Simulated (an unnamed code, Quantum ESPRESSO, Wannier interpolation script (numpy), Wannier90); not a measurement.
# Spin Hall response of OsRu, part 2 of 3

Aim: the intrinsic spin Hall conductivity of OsRu and its change with filling.

Quantum ESPRESSO and Wannier90; PBE, plane waves, spinors with spin–orbit coupling; Wannier interpolation.

So far. Step 2 (Self-consistent run): The run, held to time reversal, converged; its Fermi energy lies at 24.96 eV on this program's zero.

## 7. Check of the interpolation

Level of this step: PBE plane-wave DFT on spinors with spin-orbit coupling, PseudoDojo norm-conserving fully relativistic potentials; Wannier interpolation (Wannier90).

Before any sum the model is held against the path.

w.win reads:

```
(the same file with)
geninterp = true
```

Launch:

```sh
OMP_NUM_THREADS=1 postw90.x w > geninterp.out
```

Log:

```text
[excerpt: banners, tables of k-points and intermediate centres left out]
                                    SYSTEM
                                    ------
                              Lattice Vectors (Ang)
                    a_1     2.727010   0.000000   0.000000
                    a_2    -1.363505   2.361660   0.000000
                    a_3     0.000000   0.000000   4.300320
                   Unit Cell Volume:      27.69523  (Ang^3)
                        Reciprocal-Space Vectors (Ang^-1)
                    b_1     2.304056   1.330247  -0.000000
                    b_2     0.000000   2.660495   0.000000
                    b_3     0.000000  -0.000000   1.461097
 *----------------------------------------------------------------------------*
 |   Site       Fractional Coordinate          Cartesian Coordinate (Ang)     |
 +----------------------------------------------------------------------------+
 | ru   1   0.33333   0.66667   0.00000   |   -0.00000   1.57444   0.00000    |
 | os   1   0.66667   0.33333   0.50000   |    1.36351   0.78722   2.15016    |
 *----------------------------------------------------------------------------*
 *-------------------------------- POSTW90 -----------------------------------*
 |  Number of Wannier Functions               :                36             |
 |  Number of electrons per state             :                 1             |
 |  Scissor shift applied to conduction bands :             0.000             |
 |  Number of valence bands                   :       not defined             |
 |  Fermi energy (eV)                         :             0.000             |
 |  Output verbosity (1=low, 5=high)          :                 1             |
 |  Timing Level (1=low, 5=high)              :                 1             |
[... cut ...]
 *----------------------------------------------------------------------------*
 *----------------------------------------------------------------------------*
 *------------------------Generic Band Interpolation--------------------------*
 |  Compute Properties at given k-points      :                 T             |
 |  Calculate band gradients                  :                 F             |
 |  Write data into a single file             :                 T             |
 *----------------------------------------------------------------------------*
 *---------------------------------- K-MESH ----------------------------------*
 +----------------------------------------------------------------------------+
 |                    Distance to Nearest-Neighbour Shells                    |
 |                    ------------------------------------                    |
 |          Shell             Distance (Ang^-1)          Multiplicity         |
 |          -----             -----------------          ------------         |
 +----------------------------------------------------------------------------+
 | The b-vectors are chosen automatically                                     |
 | The following shells are used:                       1,  2                 |
 +----------------------------------------------------------------------------+
 |                        Shell   # Nearest-Neighbours                        |
 |                        -----   --------------------                        |
 |                          1               6                                 |
 |                          2               2                                 |
 +----------------------------------------------------------------------------+
 | Completeness relation is fully satisfied [Eq. (B1), PRB 56, 12847 (1997)]  |
 +----------------------------------------------------------------------------+
 |                  b_k Vectors (Ang^-1) and Weights (Ang^2)                  |
 |                  ----------------------------------------                  |
 |            No.         b_k(x)      b_k(y)      b_k(z)        w_b           |
 |            ---        --------------------------------     --------        |
 +----------------------------------------------------------------------------+
 |                           b_k Directions (Ang^-1)                          |
 |                           -----------------------                          |
 |            No.           x           y           z                         |
 |            ---        --------------------------------                     |
 +----------------------------------------------------------------------------+
 Reading restart information from file w.chk :
 written on   at 20:32:29 ... done
 *---------------------------------------------------------------------------*
 |                      Generic Band Interpolation routines                  |
 *---------------------------------------------------------------------------*
 |                                All done.                                  |
 *---------------------------------------------------------------------------*
 *===========================================================================*
 *===========================================================================*
 All done: postw90 exiting
```

Hardware: 1 MPI rank of Arm Neoverse V2, shared host.

Wannier model against the run's bands. Electronic bands along the path, in eV, zero at the Fermi level; # counts the bands kept:

```
point    #13    #14    #15    #16    #17    #18   #19   #20
    Γ  -1.86  -1.86  -1.62  -1.62  -1.38  -1.38  0.49  0.49
    M  -1.72  -1.72   1.31   1.31   2.11   2.11  2.56  2.56
    K  -1.30  -1.23   0.80   1.07   1.18   1.38  1.70  1.75
    Γ  -1.86  -1.86  -1.62  -1.62  -1.38  -1.38  0.49  0.49
    A  -2.89  -2.89  -2.84  -2.84   0.34   0.34  0.43  0.43
    L  -0.15  -0.15   0.28   0.28   1.42   1.42  2.40  2.40
```

The same for DFT:

```csv
point,#13,#14,#15,#16,#17,#18,#19,#20
Γ,-1.86,-1.86,-1.62,-1.62,-1.38,-1.38,0.49,0.49
M,-1.72,-1.72,1.31,1.31,2.11,2.11,2.56,2.56
K,-1.30,-1.23,0.80,1.07,1.18,1.38,1.70,1.75
Γ,-1.86,-1.86,-1.62,-1.62,-1.38,-1.38,0.49,0.49
A,-2.88,-2.88,-2.82,-2.82,0.34,0.34,0.42,0.42
L,-0.16,-0.16,0.28,0.28,1.43,1.43,2.38,2.38
```

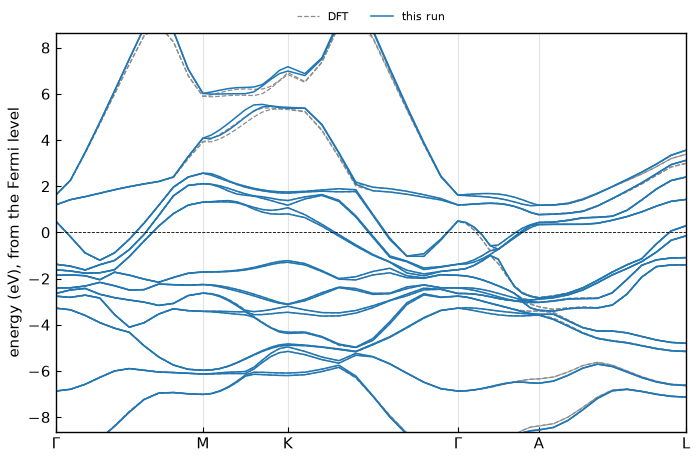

Electronic bands along the path; dashed: DFT.

Read from the output:

| Quantity | Value |
| --- | --- |
| miss along the path near the Fermi energy, r.m.s. | 0.0298 eV |
| miss along the path near the Fermi energy, largest | 0.2145 eV |

## 8. Sums over the zone

The spin Berry curvature peaks sharply where spin–orbit coupling splits states near the Fermi energy, so the sum is repeated on finer meshes, and a temperature smooths the occupation step.

A script takes Wannier90's subspace and gauge as they are, with no iterations of its own, and reads the exact spin matrices. Pairs of states closer than 0.02 eV are damped in the spin and orbital sums (the key broadening serves the optics alone). Meshes are rounded to multiples of the Wannier mesh, and the results are averaged over the point group, which imposes its zeros and equalities. 

berry.in reads:

```
seed = w
model = wannier90
reduce_mesh = true
fermi_energy = 24.96330
temperature = 300
threads = 2
electrons = 16
meshes = 24 24 12  54 54 27  78 78 39
outer_window = 14.94 69.71
frozen_window = 14.94 27.96
broadening = 0.2
plane = -0.5 -0.0 -0.5  1 0 0  0 0 1
plane_points = 61
node_window = 0.2
node_mesh = 14
```

Launch:

```sh
python berry.py berry.in
```

Log:

```text
Wannier interpolation of Berry-phase quantities

 bands 74, functions 36, k-points 108 (6 6 3), neighbours 8
 states in the outer window: 68 to 72; frozen: 20 to 24
 subspace: Omega_I = 29.4229 A^2 [...]; least singular value of the projections 7.48e-02; [...]; share on the trial orbitals 0.9895
 total spread 50.5247 A^2
   n      centre (A)                     spread (A^2)
   1    0.0000    1.5744    0.0000     2.0271
   2    0.0000    1.5744    0.0000     2.0271
   3    0.0000    1.5744    0.0000     2.1287
   4    0.0000    1.5744    0.0000     2.1287
   5    0.0000    1.6153    0.0000     2.1013
   6    0.0000    1.6153    0.0000     2.1013
[...]
sums are averaged over 24 operations of the point group (12 with time reversal)
 Fermi level of the model for 16 electrons at 300 K: 24.8850 eV (-78 meV from the typed one)
 model ready after 7 s

 anomalous Hall conductivity at the Fermi level (S/cm)
   mesh            T = 0: yz          zx          xy    |  T: yz          zx          xy       seconds   points summed
   24   24   12          0.0         0.0         0.0  |         0.0         0.0         0.0       8.9      6912
   54   54   27          0.0         0.0         0.0  |         0.0         0.0         0.0       8.4      6480
   78   78   39          0.0         0.0         0.0  |         0.0         0.0         0.0      20.2     15876
 mesh 24 24 12: spin Hall z:xy x:yz y:zx    -213.3       6.3    -273.5; orbital    5705.9    7102.8    5691.0; Nernst   0.000   0.000   0.000
 mesh 54 54 27: spin Hall z:xy x:yz y:zx    -121.5      -0.1    -162.9; orbital    5505.7    7605.2    5704.0; Nernst   0.000   0.000   0.000
 mesh 78 78 39: spin Hall z:xy x:yz y:zx    -160.7     159.4    -305.6; orbital    5524.1    7055.5    5746.2; Nernst   0.000   0.000   0.000
 largest part removed by the averaging on the shifted mesh 24 24 12 (noise of model and mesh): ahc 30, shc 75, ohc 30

 at the Fermi level, T = 300 K: states below 15.998, density of states 1.441 /eV a cell
[...]
plasma energies xx yy zz (eV):    7.872    7.872    8.845
[...]
spin Hall conductivity ((hbar/e) S/cm); rows current, columns field
   x         0.0        0.0        0.0
             0.0        0.0      159.4
             0.0      305.6        0.0
   y         0.0        0.0     -159.4
             0.0        0.0        0.0
          -305.6        0.0        0.0
   z         0.0     -160.7        0.0
           160.7        0.0        0.0
             0.0        0.0        0.0
 orbital (atom-centred) Hall conductivity ((hbar/e) S/cm); rows current, columns field
   x         0.0        0.0        0.0
             0.0        0.0     7055.5
             0.0    -5746.2        0.0
   y         0.0        0.0    -7055.5
             0.0        0.0        0.0
          5746.2        0.0        0.0
   z         0.0     5524.1        0.0
         -5524.1        0.0        0.0
             0.0        0.0        0.0
[...]
curvature map on 61 x 61 points: largest |Omega| x y z (A^2)       30.8       53.4        0.0

 touching points of neighbouring bands within 0.2 eV: 16 found (5 s; the search isn't exhaustive)
    k (fractional)              lower band  E-EF (eV)  Chern number
   0.2995   0.0833   0.0000       15       0.112 line or unresolved
   0.0833   0.2995   0.0000       15       0.112 line or unresolved
   0.0001   0.0001   0.3794       18       0.041 line or unresolved
   0.0000   0.0000  -0.3396       18      -0.173 line or unresolved
   0.0000   0.3768  -0.3475       15      -0.124 line or unresolved
   0.3768   0.0000  -0.3475       15      -0.124 line or unresolved
   0.4418   0.4418  -0.3454       15       0.110 line or unresolved
  -0.1163  -0.4418   0.3454       15       0.110 line or unresolved
  -0.4418  -0.1163   0.3454       15       0.110 line or unresolved
   0.4418   0.4418   0.3454       15       0.110 line or unresolved
   0.3660  -0.2860   0.0000       15      -0.072 line or unresolved
  -0.2860   0.3660   0.0000       15      -0.072 line or unresolved
  -0.1163  -0.4418  -0.3454       15       0.110 line or unresolved
  -0.4418  -0.1163  -0.3454       15       0.110 line or unresolved
   0.4418   0.1163  -0.3454       15       0.110 line or unresolved
   0.1163   0.4418  -0.3454       15       0.110 line or unresolved

 done after 55 s
```

Elapsed: 56 s, on 2 threads; peak memory 0.49 GiB; 98 s of CPU time.

Counting electrons on the dense mesh moves the Fermi energy by -78 meV from the typed one; the mesh and smearing of the self-consistent run and the miss of the model all enter. All sums of the script use the moved value.

The model follows the run's bands within 1.5 eV of the Fermi energy to 30 meV r.m.s. and 214 meV at worst, inside the 50 and 400 meV that were set as limits.

On the meshes from coarse to fine the spin Hall component z:xy at 300 K reads -213, -122 and -161 (hbar/e) S/cm. The last step changes it by about 24 %, so the sum is not converged.

T = 300 K, mesh [78, 78, 39]. Spin Hall conductivity against shift of the Fermi energy, zero at the neutral filling; values in (hbar/e) S/cm:

```
shift of the Fermi energy (eV)   z:xy   x:yz   y:zx
                          -1.4   -451    261   -857
                          -1.2   -367    580   -688
                          -1.0   -382    860   -717
                          -0.8   -316    641   -662
                          -0.6   -414    174   -371
                          -0.4   -380  -28.5   -451
                          -0.2   -280  -15.6   -393
                           0.0   -161    159   -306
                           0.2  -51.4    115   -185
                           0.4   12.3   -144  -65.7
                           0.6   99.2   -420   -127
                           0.8    245   -896   -794
                           1.0    366  -1843   -689
                           1.2    827  -1846   -201
                           1.4   1270  -1140   -298
```

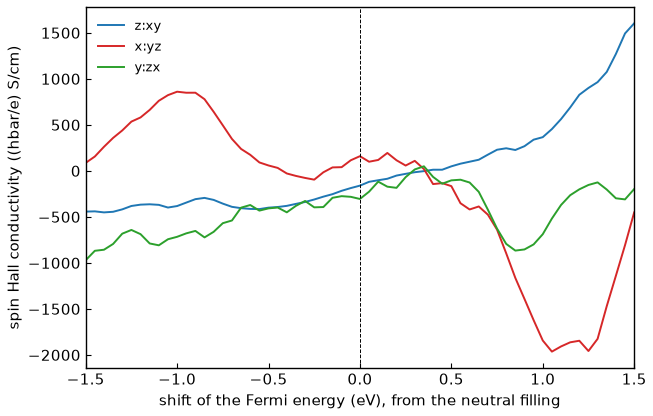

Spin Hall conductivity, plotted against shift of the Fermi energy.

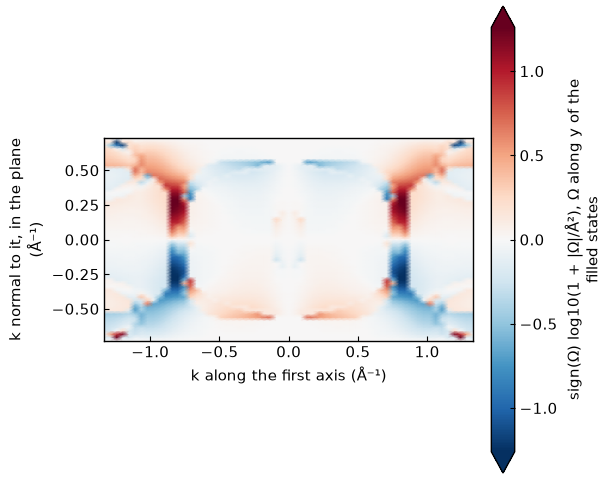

Sign(Ω) log10(1 + |Ω|/Å²), Ω along y of the filled states over k along [1.0, 0.0, 0.0] and k along [0.0, 0.0, 1.0].

Touching points found near the Fermi energy:

| k1 | k2 | k3 | lower band of the model | E - EF (eV) | Chern number (0: line or unresolved) |
| --- | --- | --- | --- | --- | --- |
| 0.2995 | 0.0833 | 0 | 15 | 0.112 | 0 |
| 0.0833 | 0.2995 | 0 | 15 | 0.112 | 0 |
| 1.00e-4 | 1.00e-4 | 0.3794 | 18 | 0.041 | 0 |
| 0 | 0 | -0.3396 | 18 | -0.173 | 0 |
| 0 | 0.3768 | -0.3475 | 15 | -0.124 | 0 |
| 0.3768 | 0 | -0.3475 | 15 | -0.124 | 0 |
| 0.4418 | 0.4418 | -0.3454 | 15 | 0.11 | 0 |
| -0.1163 | -0.4418 | 0.3454 | 15 | 0.11 | 0 |
| -0.4418 | -0.1163 | 0.3454 | 15 | 0.11 | 0 |
| 0.4418 | 0.4418 | 0.3454 | 15 | 0.11 | 0 |
| 0.366 | -0.286 | 0 | 15 | -0.072 | 0 |
| -0.286 | 0.366 | 0 | 15 | -0.072 | 0 |
| -0.1163 | -0.4418 | -0.3454 | 15 | 0.11 | 0 |
| -0.4418 | -0.1163 | -0.3454 | 15 | 0.11 | 0 |
| 0.4418 | 0.1163 | -0.3454 | 15 | 0.11 | 0 |
| 0.1163 | 0.4418 | -0.3454 | 15 | 0.11 | 0 |

Lorentzian half width 0.2 eV; sound only where both levels lie in the frozen window. Interband conductivity against photon energy:

| photon energy (eV) | Re xx = Re yy (S/cm) | Re zz (S/cm) |
| --- | --- | --- |
| 0.0000 | 1966 | 2583 |
| 0.2500 | 2230 | 3037 |
| 0.5000 | 2569 | 3950 |
| 0.7500 | 2781 | 5628 |
| 1.0000 | 3130 | 6989 |
| 1.2500 | 3851 | 7241 |
| 1.5000 | 5389 | 6918 |
| 1.7500 | 7594 | 7847 |
| 2.0000 | 10993 | 10149 |
| 2.2500 | 14370 | 12601 |
| 2.5000 | 16107 | 13177 |
| 2.7500 | 15426 | 11984 |
| 3.0000 | 13920 | 10826 |
| 3.2500 | 13293 | 10557 |
| 3.5000 | 13615 | 10733 |
| 3.7500 | 13942 | 10963 |
| 4.0000 | 12245 | 11086 |
| 4.2500 | 10496 | 11272 |
| 4.5000 | 9072 | 11582 |
| 4.7500 | 8011 | 10040 |
| 5.0000 | 7530 | 7990 |
| 5.2500 | 7160 | 6744 |
| 5.5000 | 6555 | 6018 |
| 5.7500 | 5717 | 5430 |
| 6.0000 | 5047 | 4980 |

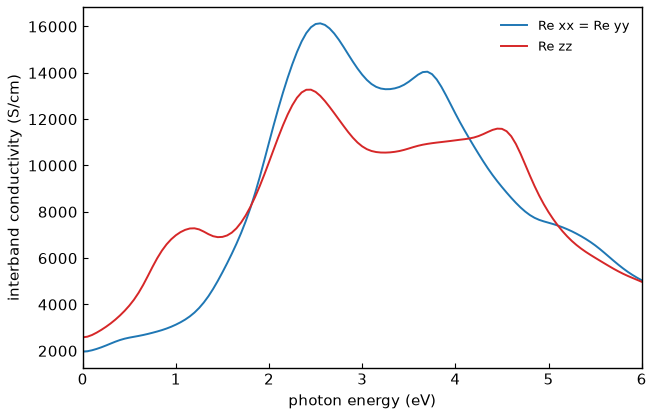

Interband conductivity against photon energy.

(Part 2 of 3 ends here.)

[Logs and program files are shortened in this print: banners, set-up blocks, solver, clock and traceback lines can be left out without a mark of their own.]

[Logs are printed without paths, hosts, clocks, repeated set-up lines and the standing remarks that a program may print on its own settings, such as how far it seeks lower states.]

[Hosts, paths, dates, database ids (printed as entryN), source tags and the programs' standing remarks are cut or masked in the printed files.]

[Where a cell is said to come from a database of computed structures, the database is the Materials Project.]

[Lattice constants of own cells that a recipe calls measured were typed without a cited source.]

[This study's Quantum ESPRESSO runs used version 7.5.]
